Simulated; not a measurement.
# B_i (6-fold void) in BP (F-43m), charge +3, part 2 of 2

How does the lattice of BP (F-43m) respond to B_i (6-fold void) at charge +3, and which states lie at the filling edge? The model is a cell of 54 host atoms with 1 B put in.

Plane-wave PAW DFT, r2SCAN; relaxation and single points of a defect supercell at fixed charge in a uniform background.

So far: The starting structure; Relaxing the atoms, r2SCAN.

## 2. Relaxing the atoms, r2SCAN (continued)

Level of this step: plane-wave PAW DFT, r2SCAN; relaxation of all atoms of a defect supercell at fixed charge in a uniform background.

Relaxation path:

```
step  energy less that of the first step (eV)  largest force component (eV/Å)
   1                                   0.0000                          3.9607
   2                                  -2.1235                          1.7862
   3                                  -2.6632                          0.3125
   4                                  -2.6563                          0.2414
   5                                  -2.6748                          0.0567
   6                                  -2.6767                          0.0173
```

Relaxation step 4 was tried and not accepted.

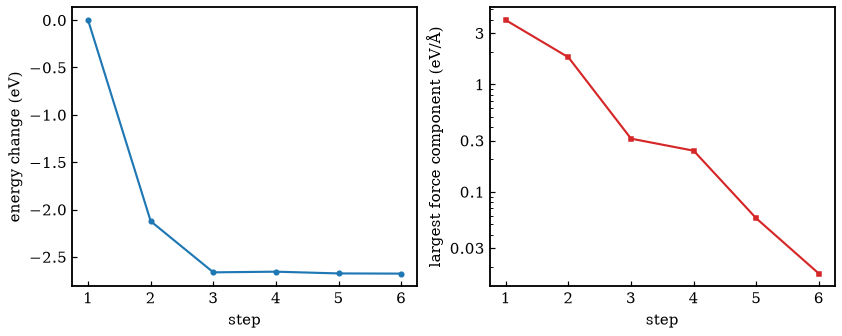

Energy and largest force along the relaxation.

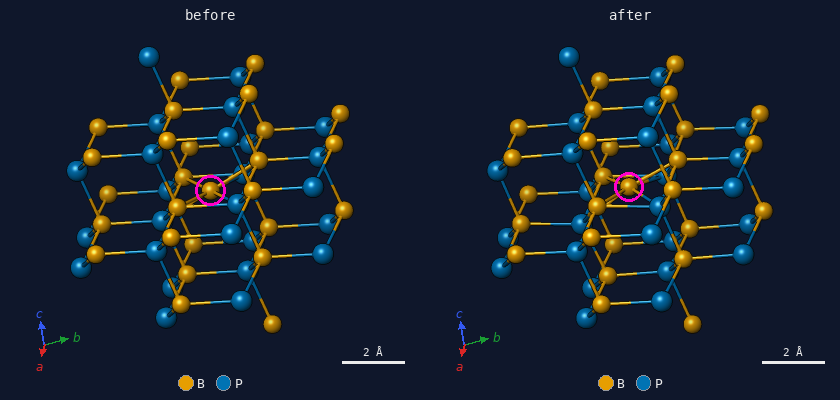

Before and after: the atoms that start within 5 Å of the centre. B55, which moves most, is ringed if it is among them.

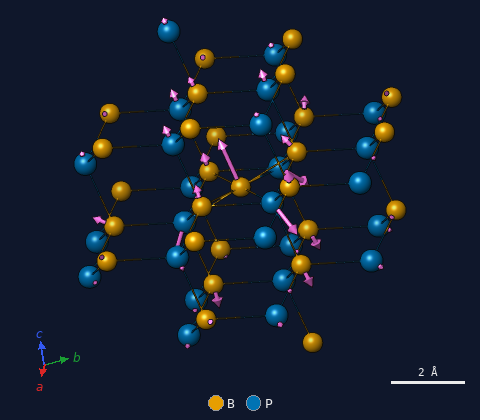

Displacements in the relaxation from the typed sites near the centre, exaggerated, the mean shift taken out; the longest in the cell stands for 0.15 Å.

The atoms that moved most (Å, from the sites as typed, ahead of the random displacement, the mean shift of all atoms taken out):

```
atom      dx      dy      dz  length
 B55   0.084   0.083  -0.084   0.145
 P38  -0.020  -0.019   0.109   0.113
 P20  -0.017  -0.106   0.023   0.110
 P50  -0.105  -0.017   0.024   0.109
  B7  -0.030  -0.030   0.036   0.056
 B43  -0.029  -0.040   0.025   0.056
  B1  -0.040  -0.029   0.025   0.055
 B27   0.033  -0.008  -0.036   0.049
```

The largest force component ends at 0.0173 eV/Å, within the tolerance of 0.02 eV/Å. The energy fell by 2.68 eV, counted from the randomly displaced start.

Neighbours of B55 at the end:

```
atom  distance (Å)
 B45         1.850
  B3         1.852
 B39         1.852
 P20         2.000
 P50         2.001
 P38         2.005
 B41         2.837
 P34         2.869
 P22         2.871
 P52         2.872
```

## 3. Levels and charges at this geometry

This run also reports how far each state near the gap is spread, and the spin density at the nuclei.

Contents of qp3_M2.point/input.yaml:

```yaml
crystal:
  checkpoint: "../qp3_M2.relax.run"
  host: checkpoint
total_charge: 3
basis:
  ecutwfc: 500
  xc_grid: 2
hamiltonian:
  xc: r2scan
kpoints:
  mp_grid: { grid: [2, 2, 2], shift: [0.5, 0.5, 0.5] }
magnetization:
  spin_polarized: true
  initial_magnetization: 2
  spin_locking: { lock_magnetization: hard }
scf:
  occupations: { method: fixed }
  max_iter: 100
output:
  forces: true
  eigenvalues: true
  charged_corrections:
    epsilon: 9.31
    static_epsilon: 9.42
    defect_position: [0.791667, 0.125, 0.291667]
  eigenstates: { localisation: true }
  populations: true
  efg: {}
  band_densities: [{ bands: [v1, v1] }, { bands: [c1, c1] }]
  write_density: true
  write_potential: true
  volumetric_format: npy
checkpoint:
  read: "../qp3_M2.relax.run"
  write: "../qp3_M2.point.run"
  compress: false
  write_wavefunctions: false
  write_every: 100000
```

Started as:

```console
$ dft run input.yaml --threads 4 --pin off --max-ram 7536MiB --backend cpu --events-out ev --progress --plain --runs-dir out
```

Numbers of over 12 decimals in the logs are rounded to 6 here.

Output:

```text
[...]
crystal.checkpoint: the structure is that of <dir>, a `relax` run, at its step 6: its result, under r2scan at a charge of 3 e; 55 atoms read, 0 with a starting moment; crystal.structure_sha256 for this input is
[...]
Crystal: 55 atoms, lattice volume = 630.197 Å³
Basis set: ecut = 500 eV, 16049 PW (Γ), exchange–correlation on 144×144×144 points (8 copies of the dense FFT grid, shifted against one another)
Bands: 164, of which v1, the nominal top of the filled ones, is band 108 counted from 1 (107 counted from 0)
Symmetry: 1 space group operations
[...]
k-points: 4 of 8 (time reversal used)
[...]
Stability of the state it starts from, as read at its close in the collinear treatment: not read, because the mixer in use, unlike msr1, does not test its closes by its own steps (another_mixer); its run was given moments
Starting moments: Σ|m| = 2 μB on 55 of 55 sites; this step starts from the density that it was given
[...]
SCF iter   1: F=—  HF=-24929.756905 eV  |F-HF|=—  |Δ(HF+E_count)|=         —  Δρ=2.89e-7 (↑2.89e-7 ↓2.88e-7)  dr2=1.53e-9  dr2_τ=6.66e-12  dr2_m=3.61e-11  M=2.000 μB ∫|m|=2.108 μB  β_m=1.20  ethr=2.24e-12  ⟨swp⟩=3.9  Hψ=3063  notcnv=0
[...]
SCF iter   2: F=-24929.756905 eV  HF=-24929.756905 eV  |F-HF|=6.08e-10  |Δ(HF+E_count)|=  6.08e-10  Δρ=2.21e-7 (↑2.21e-7 ↓2.16e-7)  dr2=8.88e-10  dr2_τ=3.58e-12  dr2_m=7.66e-12  M=2.000 μB ∫|m|=2.108 μB  ethr=1.00e-12  ⟨swp⟩=7.5  Hψ=5438  notcnv=0
SCF 1 converged in 2 iterations: F = -24929.756905 eV  dr2 = 8.88e-10
[...]
this state was not tested for a lower state beside it, because the mixer in use, unlike msr1, does not test its closes by its own steps (another_mixer; see scf.mixing.algorithm and scf.lower_state_search)
SCF converged after 2 iterations
Magnetization: 2.0000 μB (109.0000 up, 107.0000 down)
Absolute magnetization: 2.1110 μB (∫|ρ↑−ρ↓|, with the PAW one-centre terms)
[...]
Per-site moments (μB) at R_I (Å): [(0.023135, 0.798417), (0.00739927, 0.808471), (0.00998024, 0.763753), [... 52 left out ...]
Free energy (F): -24929.756905 eV
[...]
Internal energy: -24929.756905 eV  (E = F + TS)
E sigma→0 (E₀):  -24929.756905 eV
Fermi energy:    9.181880 (↑ 9.263854, ↓ 9.099906) eV
[...]
--- Forces (eV/Å), atoms counted from 1 ---
  atom   1  B     -0.00365246     0.00407540     0.00090383
  atom   2  P      0.00539360    -0.00095255     0.00263580
  atom   3  B      0.00962850    -0.00459901    -0.00426808
  [... 16 atoms left out ...]
  atom  20  P      0.00507811    -0.01731985    -0.01022930
  [... 13 atoms left out ...]
  atom  34  P      0.00306136    -0.00173050     0.00294956
  [... 3 atoms left out ...]
  atom  38  P      0.01167068     0.00111294     0.00859798
  atom  39  B     -0.00872696     0.00604958     0.00303637
  [... 2 atoms left out ...]
  atom  42  P     -0.00078492    -0.00314657     0.00162729
  [... 2 atoms left out ...]
  atom  45  B     -0.00909191     0.00574629     0.00071065
  [... 4 atoms left out ...]
  atom  50  P     -0.00633380    -0.00807434    -0.01114949
  [... 1 atom left out ...]
  atom  52  P      0.00626405    -0.00151974    -0.00245179
  [... 2 atoms left out ...]
  atom  55  B      0.00044684     0.01159399     0.00402551
  max |Σ_I F_I| component: 1.16e-3 eV/Å
--- PAW observables at the nuclei: V_zz in 10²¹ V/m², potentials from the cell's mean, atoms counted from 1 ---
  [... 4 lines on atoms farther from the defect left out ...]
  atom   3  B  V_zz =    -0.697049   η = 0.2599   by run symmetry: allowed
            electrostatic potential = -324.927948 V   contact ρ = 484.676657 e/Å³   contact ρ_s (e/Å³): all electrons -0.036505, valence -0.021967
  [... 32 lines on atoms farther from the defect left out ...]
  atom  20  P  V_zz =    -6.135631   η = 0.3113   by run symmetry: allowed
[...]
atom  34  P  V_zz =    +1.985746   η = 0.0684   by run symmetry: allowed
[...]
atom  38  P  V_zz =    -6.369330   η = 0.2747   by run symmetry: allowed
[...]
atom  39  B  V_zz =    -0.733155   η = 0.3057   by run symmetry: allowed
[...]
atom  42  P  V_zz =    -0.880873   η = 0.7736   by run symmetry: allowed
[...]
atom  45  B  V_zz =    -0.702035   η = 0.2721   by run symmetry: allowed
[...]
atom  50  P  V_zz =    -6.152140   η = 0.3170   by run symmetry: allowed
[...]
atom  52  P  V_zz =    +1.999968   η = 0.6477   by run symmetry: allowed
[...]
atom  55  B  V_zz =    -1.297577   η = 0.0488   by run symmetry: allowed
[...]
--- Charged-cell corrections in eV (Makov–Payne, q = +3.000 e, ε = 9.310 of the electrons, 9.420 with the ions) ---
[...]
E_corr1          = +2.344744  (monopole, q²α_M/2εL)
  F Makov-Payne    = n/a  (the rows are of the electrons' constant alone; dft place-levels tells what screens the charge)
[...]
--- Band table (eV; the first three rows and the last of 8) ---
[...]
[... further k-points left out ...]
--- Löwdin populations: 55 sites ---
  site symbol       q [e]    m [muB]
     0      B      3.6679     0.0383
     1      P      4.1955     0.0110
     2      B      3.5294     0.0179
  [... 16 atoms left out ...]
    19      P      4.0615     0.0117
  [... 13 atoms left out ...]
    33      P      4.1863     0.0459
  [... 3 atoms left out ...]
    37      P      4.0653     0.0064
    38      B      3.5288     0.0141
  [... 2 atoms left out ...]
    41      P      4.1896     0.0175
  [... 2 atoms left out ...]
    44      B      3.5285     0.0177
  [... 4 atoms left out ...]
    49      P      4.0617     0.0116
  [... 1 atom left out ...]
    51      P      4.1851     0.0474
  [... 2 atoms left out ...]
    54      B      3.1443     0.6342
  spilling = 0.008702 (of n_electrons = 216.000000)
--- Band densities, each state counted as filled ---
  window                                       electrons  max residual (eV)  cut levels
  bands: [v1, v1]                    1.000000 + 1.000000             5.3e-6           0
  bands: [c1, c1]                    1.000000 + 1.000000             1.5e-5           0
```

Wall time 62 s (4 threads of Arm Neoverse V1, shared host); peak memory 3 GiB.

States next to the filling edge at the first k-point, on the run's own zero (eigenstates.tsv). The participation number counts the atoms that a state is spread over, of 55; bands count from 0.

```
spin  band  energy (eV)  occupation  participation  largest share on  share
down   101        7.867        1.00           45.9               B19   0.03
down   102        7.918        1.00           47.9               P34   0.03
down   103        8.163        1.00           53.1               P10   0.03
down   104        8.241        1.00           50.7               B13   0.03
down   105        8.316        1.00           51.8               B31   0.03
down   106        9.100        1.00           52.4               B35   0.03
down   107        9.233        0.00           51.9               B35   0.03
down   108        9.884        0.00           10.3               B55   0.29
down   109       10.361        0.00           18.2               B55   0.16
down   110       10.920        0.00           32.4               P50   0.07
down   111       10.966        0.00           38.7               P38   0.08
  up   103        8.054        1.00           49.9               B55   0.04
  up   104        8.153        1.00           50.9               B35   0.03
  up   105        8.288        1.00           52.3               B31   0.03
  up   106        8.553        1.00           11.7               B55   0.27
  up   107        9.117        1.00           51.9               B55   0.03
  up   108        9.137        1.00           52.3               B35   0.03
  up   109        9.956        0.00           16.3               B55   0.17
  up   110       10.864        0.00           30.4               P50   0.08
  up   111       10.916        0.00           37.9               P38   0.09
  up   112       11.343        0.00           50.4               P14   0.03
  up   113       11.449        0.00           47.7               P20   0.03
```

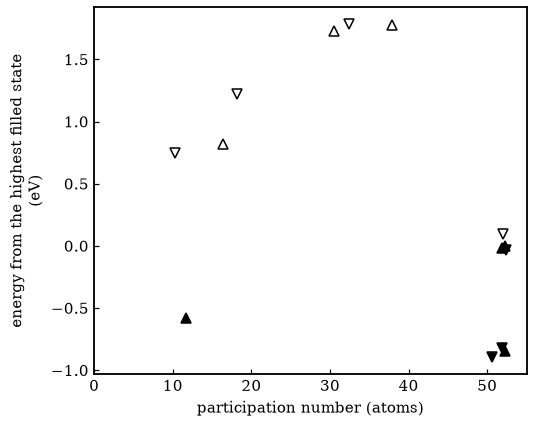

States next to the filling edge at the first k-point: energy against spread. Filled marks are occupied, open marks empty; triangles up and down are the spins.

Under r2SCAN at the first k-point of a 2×2×2 shifted mesh, the highest filled state is spin up, spread over 52 of 55 atoms, and the lowest empty one, 0.10 eV above it, is spin down, spread over 52 of 55 atoms.

Löwdin populations of the atoms near the centre, and their excess over far atoms of the same element, which can also hold differences between inequivalent host sites (the log counts sites from 0):

```
atom  distance from the centre (Å)  electrons  excess
 B55                          0.15      3.144  -0.504
  B3                          1.87      3.529  -0.119
 B45                          1.88      3.528  -0.120
 B39                          1.88      3.529  -0.120
 P50                          1.96      4.062  -0.130
 P38                          1.97      4.065  -0.126
 P20                          1.97      4.062  -0.130
 P42                          2.97      4.190  -0.002
```

The largest moments in the atoms' spheres: B55 0.28, P22 0.03, P52 0.03, P34 0.02, B43 0.02, B1 0.02 μB.

Isotropic hyperfine couplings from the contact spin densities (Fermi contact term with core polarisation, no dipolar part), the largest:

```
atom  isotope  distance from the centre (Å)  contact spin density (e/Å³)  A (MHz)
 B55      11B                          0.15                        0.707     75.2
 P22      31P                          2.99                        0.431     57.8
 P34      31P                          2.98                        0.429     57.6
 P52      31P                          2.98                        0.428     57.5
 P42      31P                          2.97                        0.363     48.7
 P26      31P                          3.73                        0.125     16.8
 P14      31P                          3.72                        0.124     16.6
 P32      31P                          3.72                        0.118     15.8
 B41      11B                          2.98                        0.141     14.9
  P4      31P                          4.37                       0.0978     13.1
```

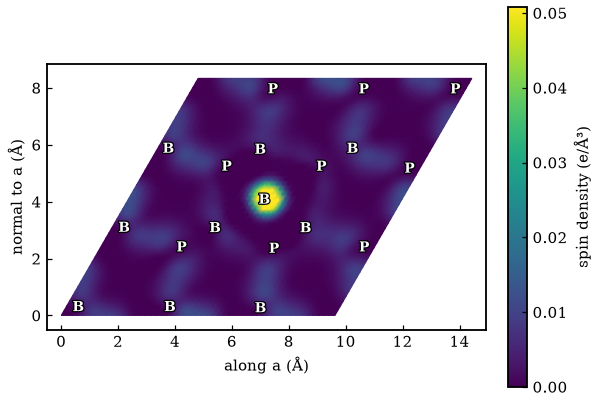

Spin density in the ab plane at fractional z = 0.292, through the centre, with atoms of P and B within 0.45 Å of it.

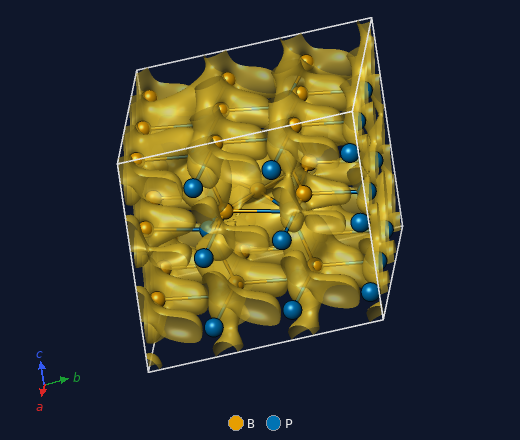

Surface of spin density = 0.0052 e/Å³, which holds about 70 % of the integral of its size. Bonds to atoms that aren't drawn are left out.

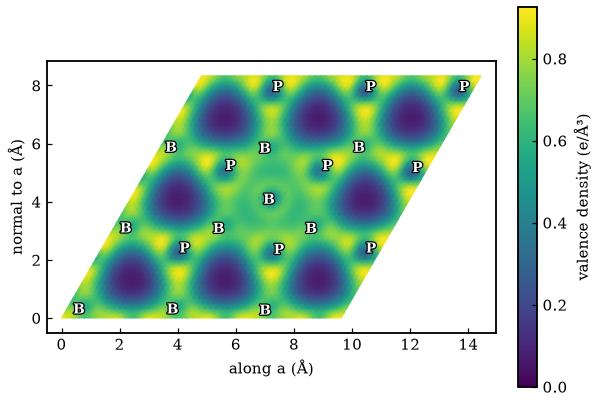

Valence density in the ab plane at fractional z = 0.292, through the centre, with atoms of P and B within 0.45 Å of it. It is the smooth field of the valence electrons, not physical close to the nuclei.

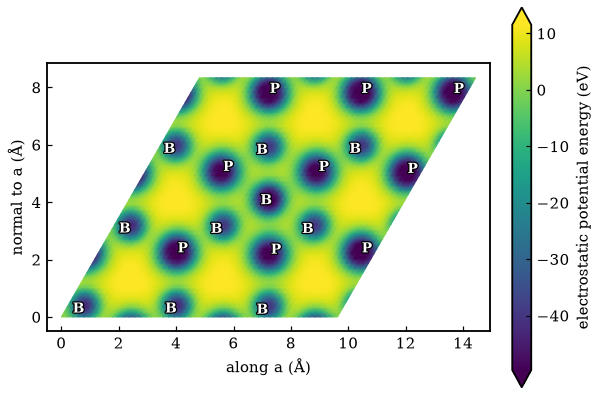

Electrostatic potential energy in the ab plane at fractional z = 0.292, through the centre, with atoms of P and B within 0.45 Å of it. With pseudopotentials it is smooth inside the atoms' cores, unlike the true potential.

From the caveats of place-levels on the r2SCAN run of this state at a 2×2×2 shifted mesh, each cut to its opening words:

- charge +3 (2 μB): it parts from the run at its places by a charge that spreads by about 2 Å along one vector (1.4 Å or more is wide), by its potential at epsilon 9.31, taken for [...]
- charge +3 (2 μB): its alignment with the host at atomic sites is doubtful: the mean over the far sites moves by -0.0753 eV from their farther parts to their nearer, more than [...]
- charge +3 (2 μB): the far atoms show a dipole or second moment of the defect's charge, for which the correction takes or leaves out 0.077 eV: further moments aren't read, and [...]
- charge +3 (2 μB): its moments are held at its close (magnetization.spin_locking), by a field of 0.177 eV a Bohr magneton, and its energy and levels are of the state that this [...]
- charge +3 (2 μB): filled levels lie above empty ones at the fixed electron count
- charge +3 (2 μB): flagged: stability check not made

## 4. Summary of results

```
charge                                                                 : +3
total moment                                                           : 2.00 μB, locked in the input
energy over the lowest state of this charge, uncorrected               : 0.38 eV
energy gained in the first finished relaxation of this state as set up : 2.68 eV, from the start as set up
largest displacement from the places given at the start                : 0.15 Å
neighbours of B55                                                      : B 1.85, B 1.85, B 1.85, P 2.00, P 2.00, P 2.00 Å
highest filled state at the first k-point                              : spin up, spread over 52 of 55 atoms
lowest empty state at the first k-point                                : 0.10 eV above it, spin down, spread over 52 of 55 atoms
```

What this shows: At charge +3 the cell relaxes by 2.68 eV from its start (a figure that depends in part on that start) in its first finished relaxation; after the last one (r2SCAN) atoms stand up to 0.15 Å from the places given at the start; at the first k-point the highest filled state is spread over 52 of 55 atoms and the lowest empty one lies 0.10 eV above it. place-levels (r2SCAN) holds charge +3 at 0 μB (lowest) and 2 μB (0.15 eV over the lowest), and puts (+3/+2) at 0.00 eV (with band filling) (no change of the lowest state) above the valence top, with a gap of 1.41 eV. Another run of this charge, with another spin or start, lies 0.38 eV lower under r2SCAN at a 2×2×2 shifted mesh, so this is not the ground state. The energy fell by 2.677 eV from the randomly displaced start; against the sites as typed, B55 ends farthest off, by 0.15 Å, once the mean shift is taken out. Under r2SCAN the spin or a carrier reads as spread out; as far as it is, those hyperfine couplings shrink as the cell grows and aren't those of a centre alone. Limits: r2SCAN makes the gap too small and tends to spread out bound carriers.

[Logs are printed without paths, hosts, clocks, repeated set-up lines and the standing remarks that a program may print on its own settings, such as how far it seeks lower states.]

[Hosts, paths, dates, database ids (printed as entryN), source tags and the programs' standing remarks are cut or masked in the printed files.]

[A defect's name tells the site on which it was built; relaxed atoms can leave that site.]

[For some hosts the program warned that the k-mesh of the response run may be too coarse for force constants and the static dielectric constant; such warnings are not shown here.]
